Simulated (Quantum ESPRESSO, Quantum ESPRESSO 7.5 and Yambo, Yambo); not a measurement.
## Te2Mo (2H monolayer): one start, several treatments of the self-energy

How much does the gap of Te2Mo (2H monolayer) depend on the approximation to the self-energy?

Program: Quantum ESPRESSO 7.5 and Yambo 5.3.0. Level of theory: PBE and many-body steps on it, plane waves. Results are calculated unless marked as measured.

**What was measured.**

- Gap 1.175 eV: optical gap, A:1s exciton energy at zero field; optical transmission; 4 K; monolayer (exfoliated monolayer encapsulated in hBN) (“Revealing exciton masses and dielectric properties of monolayer semiconductors with high magnetic fields”, 2019, pmc:6744484).

- Gap 1.352 ± 0.003 eV: free-particle direct gap at K; magneto-absorption of Rydberg excitons; 4 K; monolayer (exfoliated monolayer encapsulated in hBN; kappa assumed 4.4) (“Revealing exciton masses and dielectric properties of monolayer semiconductors with high magnetic fields”, 2019, pmc:6744484).

- Gap 1.9 eV: quasiparticle gap from dI/dV spectrum; scanning tunneling spectroscopy; 9 K; monolayer (MBE-grown monolayer on HOPG, 1H domain) on HOPG (“Electronic Janus lattice and kagome-like bands in coloring-triangular MoTe2 monolayers”, 2023, pmc:10562484).

- Gap 1.1 eV: direct optical gap (A exciton) from PL; photoluminescence; 300 K; monolayer (exfoliated monolayer on 90 nm SiO2/Si) on SiO2/Si (“Direct versus indirect band gap emission and exciton-exciton annihilation in atomically thin molybdenum ditelluride (MoTe2)”, 2016, arxiv:1602.03071).

## (1) Starting point

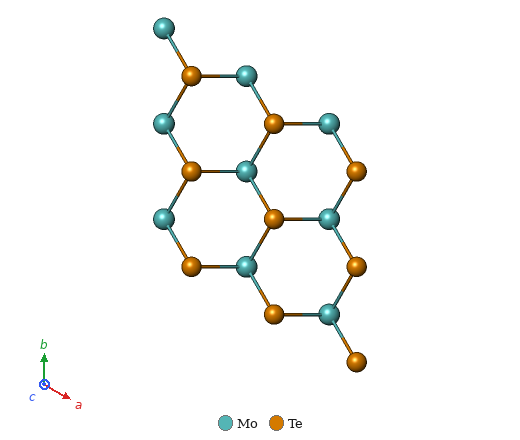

The cell as given, from above (molybdenum teal, tellurium orange). 3×3×1 cells are drawn.

The cell holds 3 atoms: 1 Mo and 2 Te. Cell: a = 3.560 Å, b = 3.560 Å, c = 17.000 Å, α = 90.0°, β = 90.0°, γ = 120.0°. Vacuum lies along c.

The structure was relaxed with PBE. The runs that relaxed it are not among those shown. Spin-orbit coupling is left out unless a step names it.

## (2) Empty states on the mesh, 6×6×1 mesh, 279 bands

This step: Quantum ESPRESSO 7.5; DFT, PBE, plane waves, norm-conserving pseudopotentials.

The sums over transitions need many empty states on a uniform mesh; this step solves for them.

The input, pw.in:

```
&control
  calculation = 'nscf'
  prefix = 'x'
  outdir = 'o'
  pseudo_dir = 'pseudo'
/
&system
  ibrav = 0
  nat = 3
  ntyp = 2
  ecutwfc = 88.0
  nbnd = 279
  force_symmorphic = .true.
/
&electrons
  conv_thr = 1e-9
  electron_maxstep = 80
  diago_full_acc = .true.
  diago_thr_init = 5e-6
/
ATOMIC_SPECIES
  Mo 95.95 Mo.upf
  Te 127.6 Te.upf
CELL_PARAMETERS angstrom
  3.5604221049 0.0000000003 0.0000000000
  -1.7802110527 3.0834159909 0.0000000000
  0.0000000000 0.0000000000 17.0000000000
ATOMIC_POSITIONS crystal
  Mo 0.3333333333 0.6666666667 0.5000000000
  Te 0.6666666667 0.3333333333 0.6064934401
  Te 0.6666666667 0.3333333333 0.3935065599
K_POINTS automatic
  6 6 1 0 0 0
```

On the command line:

```sh
> OMP_NUM_THREADS=1 mpirun -n 4 pw.x -nk 4 -in pw.in > pw.out
```

The program printed:

```text
Program PWSCF v.7.5 starts

     This program is part of the open-source Quantum ESPRESSO suite
     for quantum simulation of materials; please cite
         "P. Giannozzi et al., J. Phys.:Condens. Matter 21 395502 (2009);
         "P. Giannozzi et al., J. Phys.:Condens. Matter 29 465901 (2017);
         "P. Giannozzi et al., J. Chem. Phys. 152 154105 (2020);
     in publications or presentations arising from this work. More details at

     Atomic positions and unit cell read from directory:
     o/x.save/

     Message from routine setup:
[...]
22.8117  22.8600  23.1516  23.3295  23.8069  24.4391  24.6463  24.9279
     [... 23 further rows ...]
    66.2498  66.5808  66.6600  66.9324  66.9787  67.3110  67.7152  67.8613
    68.2847  68.4269  68.5847  68.8528  69.2028  69.2127  69.3393

          k = 0.0000-0.5774 0.0000 ( 17560 PWs)   bands (ev):

     [... further k-points ...]

     highest occupied, lowest unoccupied level (ev):     2.6091    3.6787

     XML data file, pseudopotentials, collected wavefunctions

=------------------------------------------------------------------------------=
   JOB DONE.
=------------------------------------------------------------------------------=
```

Wall time 3.1 min (4 MPI ranks of Arm Neoverse V1, shared host); peak memory 1.9 GiB.

This step gave:

* gap: 1.070 eV
* k of the valence top: 0.3333, 0.3333, 0
* k of the conduction bottom: 0.3333, 0.3333, 0
* least direct gap: 1.070 eV
* k points computed: 7
* lowest point of the top converged band, above the valence top: 65.7151 eV

On this mesh the gap is 1.070 eV.

The density comes from a self-consistent run that is not shown.

## (3) Conversion and set-up

This step: Yambo 5.3.0; conversion and set-up on PBE, plane waves, norm-conserving pseudopotentials.

The states are converted to the many-body program's format and the q mesh is built.

On the command line:

```sh
> (cd o/x.save; p2y > p2y.log; mv SAVE ../..); yambo > setup.log
```

The program printed:

```text
 Yambo, version 5.3.0

 [02] CORE Variables Setup
 =========================

  [02.01] Unit cells
  ==================

  Cell kind             :  HCP
  Atoms in the cell     :  Mo  Te
  number of Mo atoms    :  1
  number of Te atoms    :  2

  List of atomic masses
  Mass of Mo    :  95.95000
  Mass of Te    :  127.6000

  List of atomic coordinates    : [cc]
  Mo1       : -0.65136E-09   3.8845       16.063      order 1
  Te1       :   3.36411   1.94227  19.48381  order 2
  Te2       :   3.36411   1.94227  12.64153  order 3

[...]
BZ  Q-points                                      :   36

 K/Q-points units:
 rlu = crystal or reduced units; cc = cartesian coordinates; iku = interal k-units

 Q [1]          [rlu]:  0.000000  0.000000  0.000000
 Q [2]          [rlu]:  0.27625E-18  0.16667       0.0000
 Q [3]          [rlu]:  0.55249E-18  0.33333       0.0000
 Q [4]          [rlu]: -0.82874E-18 -0.50000       0.0000
 Q [5]          [rlu]:  0.166667  0.166667  0.000000
 Q [6]          [rlu]:  0.166667  0.333333  0.000000
 Q [7]          [rlu]:  0.333333  0.333333  0.000000

  [03.01] X indexes
  =================

   [03.01.01] Sigma indexes
   ========================

 [06] Game Over & Game summary
```

## (4) G0W0, Godby-Needs plasmon pole

G0W0 replaces the xc potential by the self-energy, built once from these orbitals. Only a window of levels is corrected, while the sums run over the empty bands that the input names.

This step: G0W0 on PBE, plane waves, norm-conserving pseudopotentials.

The input, gw2.in:

```
HF_and_locXC
gw0
dyson
ppa
em1d
rim_cut
rim_w
RandQpts= 3000000
RandGvec= 100 RL
CUTGeo= "slab z"
RandGvecW= 9 RL
EXXRLvcs= 88 Ry
VXCRLvcs= 352 Ry
Chimod= "HARTREE"
% BndsRnXp
 1 | 146 |
%
NGsBlkXp= 8 Ry
% LongDrXp
 1 | 1 | 0 |
%
% GbndRnge
 1 | 146 |
%
DysSolver= "n"
ExtendOut
PPAPntXp= 27.21138 eV
% QPkrange
 7 | 7 | 30 | 33 |
 1 | 1 | 30 | 33 |
%
```

On the command line:

```sh
> OMP_NUM_THREADS=1 mpirun -n 4 yambo -F gw2.in -J gw2 -C gw2 > gw2.log
```

The program printed:

```text
 Yambo, version 5.3.0

 [02] CORE Variables Setup
 =========================

  [... cell, symmetries and grids as in the set-up ...]

  [02.05] Energies & Occupations
  ==============================

  [X] === General ===
  [X] Electronic Temperature                        :  0.000000  0.000000 [eV K]
  [X] Bosonic    Temperature                        :  0.000000  0.000000 [eV K]
  [X] Finite Temperature mode                       : no
  [X] El. density                                   :  0.33221E+24 [cm-3]
  [X] Fermi Level                                   :  2.609118 [eV]

  [X] === Gaps and Widths ===
  [X] Conduction Band Min                           :  1.069542 [eV]
  [X] Valence Band Max                              :  0.000000 [eV]
  [X] Filled Bands                                  :  31
  [X] Empty Bands                                   :   32  279
  [X] Direct Gap                                    :  1.069542 [eV]
  [X] Direct Gap localized at k                     :   7
  [X] Indirect Gap                                  :  1.069542 [eV]
  [X] Indirect Gap between kpts                     :   7   7
  [X] Last valence band width                       :  0.685569 [eV]
  [X] 1st conduction band width                     :  1.949223 [eV]

 [03] Transferred momenta grid and indexing
 ==========================================

 IBZ Q-points                                      :   7
 BZ  Q-points                                      :   36

 K/Q-points units:
 rlu = crystal or reduced units; cc = cartesian coordinates; iku = interal k-units

 Q [1]          [rlu]:  0.000000  0.000000  0.000000
 Q [2]          [rlu]:  0.27625E-18  0.16667       0.0000
 Q [3]          [rlu]:  0.55249E-18  0.33333       0.0000
 Q [4]          [rlu]: -0.82874E-18 -0.50000       0.0000
 Q [5]          [rlu]:  0.166667  0.166667  0.000000
 Q [6]          [rlu]:  0.166667  0.333333  0.000000
 Q [7]          [rlu]:  0.333333  0.333333  0.000000

 [04] Coloumb potential Random Integration (RIM)
 ===============================================

 Performing RIM of v_slab

  [04.01] RIM initialization
  ==========================

  * Diagonal components only detected *

  8 x (sBL volume)        :  0.043767 [a.u.]
  sBZ random points       :  3000000
  Points outside the sBZ  :  24001124
  RL volume               :  0.196952 [a.u.]
  Integrated volume       :  0.196943 [a.u.]

  [04.02] RIM integrals
  =====================

  Gamma point sphere radius             :  0.042199 [a.u.]
  Points outside the sphere             :  2398760
  [Int_sBZ(q=0) 1/q^2]*(Vol_sBZ)^(-1/3) =:  7.597352
                                 should be <:  7.795600

  Summary of Coulomb integrals for non-metallic bands |Q|[au] RIM/Bare

  Q [1] 0.100000E-4 0.974569 * Q [2] 0.179721 1.054565
  Q [5] 0.311285 1.038721 * Q [3] 0.359441 1.031570
  Q [6] 0.475496 1.019762 * Q [4] 0.539162 1.015358
  Q [7] 0.622570 1.011774
  Non-periodic chartesian directions : none
  Optical renormalization            :  32.12534 [au]
  Polarizability dimension           : length

 [05] Coloumb potential CutOffslab
 =================================

 Cut directionsZ
 Slab Cutoff:Z
 Symmetry test passed : yes

 [06] Dipoles
 ============

  [06.01] Setup: observables and procedures
  =========================================

  [WARNING] [x,Vnl] slows the Dipoles computation. To neglect it rename the ns.kb_pp file

 [07] Dynamic Dielectric Matrix (PPA)
 ====================================

 [WR./gw2//ndb.pp]---------------------------------------------------------------
  Brillouin Zone Q/K grids (IBZ/BZ)                :    7   36    7   36
  RL vectors                                       :  21041 [WF]
  Coulomb cutoff potential                         : slab z
  Electronic Temperature                           :  0.000000 [K]
  Bosonic    Temperature                           :  0.000000 [K]
  PPA    diel. fun.  energies                      : Perdew, Burke & Ernzerhof(X)+Perdew, Burke & Ernzerhof(C)
[...]
Local XC kind (lXC) : Perdew, Burke & Ernzerhof(X)+Perdew, Burke & Ernzerhof(C)
  Non-Local XC kind (nlXC) : Hartree-Fock

  Corrections @ K [1] :  [eV]
 <30|nlXC|30> = -17.49130 -0.38812E-17 <30|lXC|30> = -16.55110  0.94408E-16
 <31|nlXC|31> = -15.90877 -0.12760E-17 <31|lXC|31> = -15.08019 -0.18882E-15
 <32|nlXC|32> = -10.92092 -0.26476E-17 <32|lXC|32> = -14.99641 -0.37763E-15
 <33|nlXC|33> = -10.92091 -0.85328E-18 <33|lXC|33> = -14.99641  0.47204E-16

  Corrections @ K [7] :  [eV]
 <30|nlXC|30> = -16.77326  0.13676E-16 <30|lXC|30> = -14.57351  0.94408E-16
 <31|nlXC|31> = -16.11370 -0.18860E-16 <31|lXC|31> = -15.90213 -0.14751E-17
 <32|nlXC|32> = -12.90984  0.10701E-17 <32|lXC|32> = -16.95358  0.000000
 <33|nlXC|33> = -10.88177  0.10160E-17 <33|lXC|33> = -15.05143 -0.23602E-16

  [08.01] Hartree-Fock occupations report
  =======================================

  [Hartree-Fock] === General ===
  [Hartree-Fock] Electronic Temperature             :  0.000000  0.000000 [eV K]
  [Hartree-Fock] Bosonic    Temperature             :  0.000000  0.000000 [eV K]
  [Hartree-Fock] Finite Temperature mode            : no
  [Hartree-Fock] El. density                        :  0.33221E+24 [cm-3]
  [Hartree-Fock] Fermi Level                        :  2.609118 [eV]

  [Hartree-Fock] === Gaps and Widths ===
  [Hartree-Fock] Conduction Band Min                :  1.302240 [eV]
  [Hartree-Fock] Valence Band Max                   : -0.211562 [eV]
  [Hartree-Fock] Filled Bands                       :  31
  [Hartree-Fock] Empty Bands                        :   32  279
  [Hartree-Fock] Direct Gap                         :  1.708775 [eV]
  [Hartree-Fock] Direct Gap localized at k          :   4
  [Hartree-Fock] Indirect Gap                       :  1.513802 [eV]
  [Hartree-Fock] Indirect Gap between kpts          :   7   5
  [Hartree-Fock] Last valence band width            :  1.064640 [eV]
  [Hartree-Fock] 1st conduction band width          :  5.792015 [eV]

 [09] Dyson equation: Newton solver
 ==================================

  [09.01] RIM-W interpolation
  ===========================

  [WARNING] RIM-W works only for 2D semiconductors with slab cutoff
  Found compatible q grid: 2D
  q_min[ 1 ]:  0.16667      0.15094E-11   0.0000     [rlu]
   0.166667  0.083333  0.000000 [iku]
  q_min[ 2 ]:  0.27625E-18  0.16667       0.0000     [rlu]
  -0.16216E-10  0.16667       0.0000     [iku]
  G-vectors :   9
  G-vectors loaded:   63
  Number of interpolated frequencies:  2

  Evaluating coefficients q = 0
  Evaluating coefficients q = 0

  [09.02] RIM-W integrals
  =======================

  8 x (sBL volume)        :  0.043767 [a.u.]
  sBZ random points       :  3000000
  Points outside the sBZ  :  24001124
  RL volume               :  0.196952 [a.u.]
  Integrated volume       :  0.196943 [a.u.]

  [09.03] RIM integrals
  =====================

  Comparison between head Wc = W - v averages: < Wc > [au] RIM-W/RIM

   < -Wc [Q = 1] > 0.426808E-1 0.835422E-4 * < -Wc [Q = 2] > 0.005467 0.005285
   < -Wc [Q = 3] > 0.977410E-3 0.958961E-3 * < -Wc [Q = 4] > 0.333872E-3 0.330518E-3
   < -Wc [Q = 5] > 0.001418 0.001384 * < -Wc [Q = 6] > 0.470069E-3 0.464916E-3
   < -Wc [Q = 7] > 0.226237E-3 0.224718E-3

  Comparison between head Wc = W - v averages: < Wc > [au] RIM-W/RIM

   < -Wc [G = 1,G`=0] > 0.426808E-1 0.835422E-4 * < -Wc [G = 2,G`=0] >-0.002483 0.000000
   < -Wc [G = 3,G`=0] >-0.002483 0.000000 * < -Wc [G = 4,G`=0] >-0.370968E-4  0.00000
   < -Wc [G = 5,G`=0] >-0.370968E-4  0.00000 * < -Wc [G = 6,G`=0] > 0.180513E-3  0.00000
   < -Wc [G = 7,G`=0] > 0.180513E-3  0.00000 * < -Wc [G = 8,G`=0] >-0.188624E-4  0.00000
   < -Wc [G = 9,G`=0] >-0.188624E-4  0.00000

 [10] G0W0 (W PPA)
 =================

 [  GW  ] Bands range     :    1  146
 [GW/PPA] G damping       :  0.100000 [eV]

 QP @ state[ 1 ] K range:  1  1
 QP @ state[ 1 ] b range:   30   33
 QP @ state[ 2 ] K range:   7   7
 QP @ state[ 2 ] b range:   30   33

  Sc/G bands                                       :    1  146
  Sc/G damping                                     :  0.100000 ev
  Sc bands terminator                              : no
  Sx RL components                                 :  17489

  QP @ state[ 1 ] K range                          :  1  1
  QP @ state[ 1 ] b range                          :   30   33
  QP @ state[ 2 ] K range                          :   7   7
  QP @ state[ 2 ] b range                          :   30   33
  GF energies kind                                 : Perdew, Burke & Ernzerhof(X)+Perdew, Burke & Ernzerhof(C)
  GF WF`s kind                                     : Perdew, Burke & Ernzerhof(X)+Perdew, Burke & Ernzerhof(C)
  Xs energies kind                                 : Perdew, Burke & Ernzerhof(X)+Perdew, Burke & Ernzerhof(C)
  Xs WF`s kind                                     : Perdew, Burke & Ernzerhof(X)+Perdew, Burke & Ernzerhof(C)

 [14] Game Over & Game summary
```

Numbers from this step:

```
G0W0 gap on the points computed              : 1.730 eV
starting gap on the mesh                     : 1.070 eV
k of the valence top                         : 0.3333, 0.3333, 0
k of the conduction bottom                   : 0.3333, 0.3333, 0
least direct G0W0 gap on the computed points : 1.730 eV
Z at the valence top                         : 0.7216
Z at the conduction bottom                   : 0.7151
```

The gap on the mesh goes from 1.07 eV to 1.73 eV, a correction of +0.66 eV.

(Continued in part 2 of 2.)

[Paths, hosts, dates, memory and timing lines, banners, echoed tables and standing remarks are left out of the program output.]

[Logs are printed without paths, hosts, clocks, repeated set-up lines and the standing remarks that a program may print on its own settings, such as how far it seeks lower states.]

[Runs of the session that timed out or met a known fault of the program may be left out.]

[Hosts, paths, dates, database ids (printed as entryN), source tags and the programs' standing remarks are cut or masked in the printed files.]
